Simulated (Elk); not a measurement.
# Which kernel shows the exciton? All-electron spectra of BaO (Fm-3m), part 2 of 2

Wanted: ε₂ and ε(0) of BaO (Fm-3m) at five levels, with cost.

Elk 11.2.3 (patched build); PBE with a scissors shift, linear response and BSE, all-electron APW+lo. Known limits of the many-body steps: not at the basis limit; coarse k mesh; bindings not settled in the k mesh.

So far. Step 8 (Adiabatic LDA kernel): ε(0) = 3.76, tallest peak 6.75 at 9.14 eV. Step 10 (BSE): ε(0) = 2.69, tallest peak 6.20 at 6.37 eV; lowest state 2.630 eV.

The database entry behind the starting cell differs from later determinations by our own check (about 0.7 % short), so it need not match the best structure at ambient conditions.

**11. BSE, triplet (no exchange term)**

Level of this step: Bethe-Salpeter equation on PBE with a scissors shift, all-electron APW+lo (Elk).

The input, elk.in:

```
tasks
  185
  186
  187

xctype
  20

rgkmax
  8.5

gmaxvr
  18.0

lmaxapw
  10

lmaxo
  8

nxlo
  2

lorbcnd
  .true.

autolinengy
  .true.

tshift
  .false.

ngridk
  4 4 4

vkloff
  0.05 0.15 0.25

nempty
  10

swidth
  0.00551

scissor
  0.04670

gmaxrf
  2.5

wplot
  244 100 0
  0.0 0.4501

optcomp
  1 1
  2 2
  3 3

nvbse
  3

ncbse
  3

hxbse
  .false.

sppath
  './'

avec
  -0.0000000000 5.1967468427 5.1967468427
  5.1967468427 -0.0000000000 5.1967468427
  5.1967468427 5.1967468427 -0.0000000000

atoms
  2
  'Ba.in'
  1
  0.0000000000 0.0000000000 0.0000000000
  'O.in'
  1
  0.5000000000 0.5000000000 0.5000000000
```

Run with:

```console
$ OMP_NUM_THREADS=4 elk > log
```

Numbers of over 12 decimals in the logs are rounded to 6 here.

What it wrote:

```text
┌─────────────────────────────────┐
│ Elk code version 11.2.3 started │
└─────────────────────────────────┘

Info(readinput): the functional depends on the density's gradient
 muffin-tin radial points multiplied by    2.00000
 (not where nrmtscf is given)

┌────────────────────┐
│ Current task : 185 │
└────────────────────┘

Info(writehmlbse): setting up BSE Hamiltonian matrix
Info(hmldbse): 1 of 64 k-points
Info(hmldbse): 3 of 64 k-points
[... further progress lines ...]

Info(writehmlbse): BSE Hamiltonian matrix written to HMLBSE.OUT

┌────────────────────┐
│ Current task : 186 │
└────────────────────┘
Info(writeevbse): diagonalising the BSE Hamiltonian matrix

Info(writeevbse):
 BSE eigenvectors and eigenvalues written to EVBSE.OUT
 BSE eigenvalues written to EIGVAL_BSE.OUT

┌────────────────────┐
│ Current task : 187 │
└────────────────────┘

Info(dielectric_bse):
 dielectric tensor written to EPSILON_BSE_ij.OUT
 for components
  i = 1, j = 1
  i = 2, j = 2
  i = 3, j = 3

┌──────────────────┐
│ Elk code stopped │
└──────────────────┘
```

The job ended after 26 s (4 threads of Arm Neoverse V2, shared host; peak memory 0.15 GiB; 1.7 min of CPU time).

The lowest triplet lies at 2.617 eV; without spin-orbit coupling triplets are dark, so no spectrum is read.

**12. BSE, no direct term**

elk.in, as its differences from that of step 11:

```diff
@@ -65,3 +65,3 @@
 
-hxbse
+hdbse
   .false.
```

Run with:

```console
$ OMP_NUM_THREADS=4 elk > log
```

What it wrote:

```text
┌─────────────────────────────────┐
│ Elk code version 11.2.3 started │
└─────────────────────────────────┘

Info(readinput): the functional depends on the density's gradient
 muffin-tin radial points multiplied by    2.00000
 (not where nrmtscf is given)

┌────────────────────┐
│ Current task : 185 │
└────────────────────┘

Info(writehmlbse): setting up BSE Hamiltonian matrix
Info(hmlxbse): 1 of 64 k-points
Info(hmlxbse): 3 of 64 k-points
[... further progress lines ...]

Info(writehmlbse): BSE Hamiltonian matrix written to HMLBSE.OUT

┌────────────────────┐
│ Current task : 186 │
└────────────────────┘
Info(writeevbse): diagonalising the BSE Hamiltonian matrix

Info(writeevbse):
 BSE eigenvectors and eigenvalues written to EVBSE.OUT
 BSE eigenvalues written to EIGVAL_BSE.OUT

┌────────────────────┐
│ Current task : 187 │
└────────────────────┘

Info(dielectric_bse):
 dielectric tensor written to EPSILON_BSE_ij.OUT
 for components
  i = 1, j = 1
  i = 2, j = 2
  i = 3, j = 3

┌──────────────────┐
│ Elk code stopped │
└──────────────────┘
```

Run time: 11 s. Hardware: 4 threads; peak memory 0.16 GiB; 52 s of CPU time.

ε(0) = 2.32, tallest peak 5.11 at 8.68 eV; lowest state 3.378 eV.

**13. BSE, fewer transitions**

elk.in, as its differences from that of step 12:

```diff
@@ -60,9 +60,6 @@
 nvbse
-  3
+  2
 
 ncbse
-  3
-
-hdbse
-  .false.
+  2
```

Run with:

```console
$ OMP_NUM_THREADS=4 elk > log
```

What it wrote:

```text
┌─────────────────────────────────┐
│ Elk code version 11.2.3 started │
└─────────────────────────────────┘

Info(readinput): the functional depends on the density's gradient
 muffin-tin radial points multiplied by    2.00000
 (not where nrmtscf is given)

┌────────────────────┐
│ Current task : 185 │
└────────────────────┘

Info(writehmlbse): setting up BSE Hamiltonian matrix
Info(hmlxbse): 1 of 64 k-points
Info(hmlxbse): 2 of 64 k-points
[... further progress lines ...]

Info(writehmlbse): BSE Hamiltonian matrix written to HMLBSE.OUT

┌────────────────────┐
│ Current task : 186 │
└────────────────────┘
Info(writeevbse): diagonalising the BSE Hamiltonian matrix

Info(writeevbse):
 BSE eigenvectors and eigenvalues written to EVBSE.OUT
 BSE eigenvalues written to EIGVAL_BSE.OUT

┌────────────────────┐
│ Current task : 187 │
└────────────────────┘

Info(dielectric_bse):
 dielectric tensor written to EPSILON_BSE_ij.OUT
 for components
  i = 1, j = 1
  i = 2, j = 2
  i = 3, j = 3

┌──────────────────┐
│ Elk code stopped │
└──────────────────┘
```

Wall time 26 s (4 threads); peak memory 0.15 GiB; 1.8 min of CPU time.

ε(0) = 1.77, tallest peak 3.63 at 6.43 eV; lowest state 2.639 eV.

**14. BSE, beyond Tamm-Dancoff**

elk.in, as its differences from that of step 13:

```diff
@@ -60,6 +60,9 @@
 nvbse
-  2
+  3
 
 ncbse
-  2
+  3
+
+bsefull
+  .true.
```

Run with:

```console
$ OMP_NUM_THREADS=4 elk > log
```

What it wrote:

```text
┌─────────────────────────────────┐
│ Elk code version 11.2.3 started │
└─────────────────────────────────┘

Info(readinput): the functional depends on the density's gradient
 muffin-tin radial points multiplied by    2.00000
 (not where nrmtscf is given)

┌────────────────────┐
│ Current task : 185 │
└────────────────────┘

Info(writehmlbse): setting up BSE Hamiltonian matrix
Info(hmlxbse): 1 of 64 k-points
Info(hmlxbse): 3 of 64 k-points
[... further progress lines ...]

Info(writehmlbse): BSE Hamiltonian matrix written to HMLBSE.OUT

┌────────────────────┐
│ Current task : 186 │
└────────────────────┘
Info(writeevbse): diagonalising the BSE Hamiltonian matrix

Info(writeevbse):
 BSE eigenvectors and eigenvalues written to EVBSE.OUT
 BSE eigenvalues written to EIGVAL_BSE.OUT

┌────────────────────┐
│ Current task : 187 │
└────────────────────┘

Info(dielectric_bse):
 dielectric tensor written to EPSILON_BSE_ij.OUT
 for components
  i = 1, j = 1
  i = 2, j = 2
  i = 3, j = 3

┌──────────────────┐
│ Elk code stopped │
└──────────────────┘
```

The job ended after 57 s (4 threads; peak memory 0.18 GiB).

ε(0) = 2.69, tallest peak 6.22 at 6.37 eV; lowest state 2.630 eV.

**15. BSE, another G cutoff than the screening file's**

elk.in, as its differences from that of step 14:

```diff
@@ -48,3 +48,3 @@
 gmaxrf
-  2.5
+  3.5
 
@@ -64,5 +64,2 @@
   3
-
-bsefull
-  .true.
```

Run with:

```console
$ OMP_NUM_THREADS=4 elk > log
```

What it wrote:

```text
┌─────────────────────────────────┐
│ Elk code version 11.2.3 started │
└─────────────────────────────────┘

Info(readinput): the functional depends on the density's gradient
 muffin-tin radial points multiplied by    2.00000
 (not where nrmtscf is given)

┌────────────────────┐
│ Current task : 185 │
└────────────────────┘

Info(writehmlbse): setting up BSE Hamiltonian matrix
Info(hmlxbse): 1 of 64 k-points
Info(hmlxbse): 2 of 64 k-points
[... further progress lines ...]

Error(getcfgq): differing ng for q-point 1
 current : 181
 file    : 65
 in file EPSINV.OUT
```

Run time: 9.6 s. Hardware: 4 threads; peak memory 0.16 GiB.

The run stopped with an error after 9.6 s.

The program's words: Error(getcfgq): differing ng for q-point 1 in file EPSINV.OUT

The fault put into this input: another G cutoff than the screening file's.

**16. The spectra together**

All on the shifted 4×4×4 mesh, broadened by 0.15 eV. Times are wall times on 4 threads of Arm Neoverse V2, shared host, good to a factor of about two. BSE times leave out the screening step.

```csv
level,ε(0),tallest peak (eV),height,lowest state (eV),binding (eV),time
independent particles,3.93,9.14,6.86,-,-,2 s
RPA with local fields,3.61,9.14,6.51,-,-,4.8 s
bootstrap kernel,4.22,7.28,8.19,-,-,4.8 s
adiabatic LDA kernel,3.76,9.14,6.75,-,-,6.1 s
BSE,2.69,6.37,6.20,2.630,0.747,35 s
"BSE, triplet (no exchange term)",-,-,-,2.617,0.760,26 s
"BSE, no direct term",2.32,8.68,5.11,3.378,-0.001,11 s
"BSE, fewer transitions",1.77,6.43,3.63,2.639,0.738,26 s
"BSE, beyond Tamm-Dancoff",2.69,6.37,6.22,2.630,0.747,57 s
```

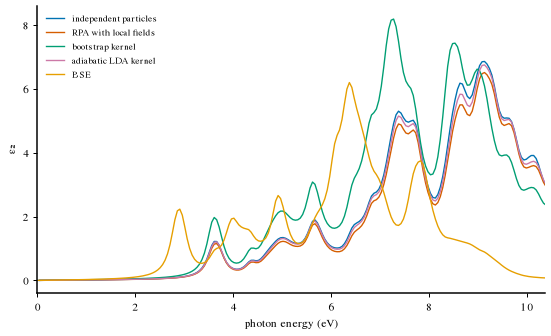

ε₂ at each level.

**17. What came out**

| Property | Result |
| --- | --- |
| PBE gap | 1.98 eV |
| TB09 gap | 3.25 eV (loop not fully converged; the shift rests on it) |
| lowest exciton, BSE | 2.63 eV (not settled in the k mesh) |
| kernel nearest to BSE | bootstrap kernel |

**Reading.** Judged by the weight under ε₂ up to 1 eV above the direct gap, bootstrap kernel comes nearest to BSE (53 % of it); the others hold 33 % (independent particles), 33 % (adiabatic LDA kernel) and 31 % (RPA with local fields). BSE puts the lowest exciton at 2.63 eV, 0.75 eV under the least direct gap on this mesh; one mesh cell's Coulomb term is 0.82 eV, so the binding is not shown settled. Local fields lower ε(0) from 3.93 to 3.61. BSE gives 2.69 from its narrow window of bands, against 2.32 without the direct term. No kernel puts its tallest peak under the direct gap; smaller peaks under it are not judged by this test. The variant «triplet (no exchange term)» moves the lowest state by −0.014 eV. The variant «no direct term» moves the lowest state by +0.748 eV. The variant «fewer transitions» moves the lowest state by +0.009 eV. The variant «beyond Tamm-Dancoff» moves the lowest state by under 1 meV. The mesh is coarse, so peak shapes are jagged and only trends between levels carry over. The shifted mesh breaks the symmetry, so axes that should agree can differ.

[Paths, hosts, dates, memory and timing lines, banners, echoed tables and standing remarks are left out of the program output.]

[Logs are printed without paths, hosts, clocks, repeated set-up lines and the standing remarks that a program may print on its own settings, such as how far it seeks lower states.]

[Runs of the session that timed out or met a known fault of the program may be left out.]

[Hosts, paths, dates, database ids (printed as entryN), source tags and the programs' standing remarks are cut or masked in the printed files.]
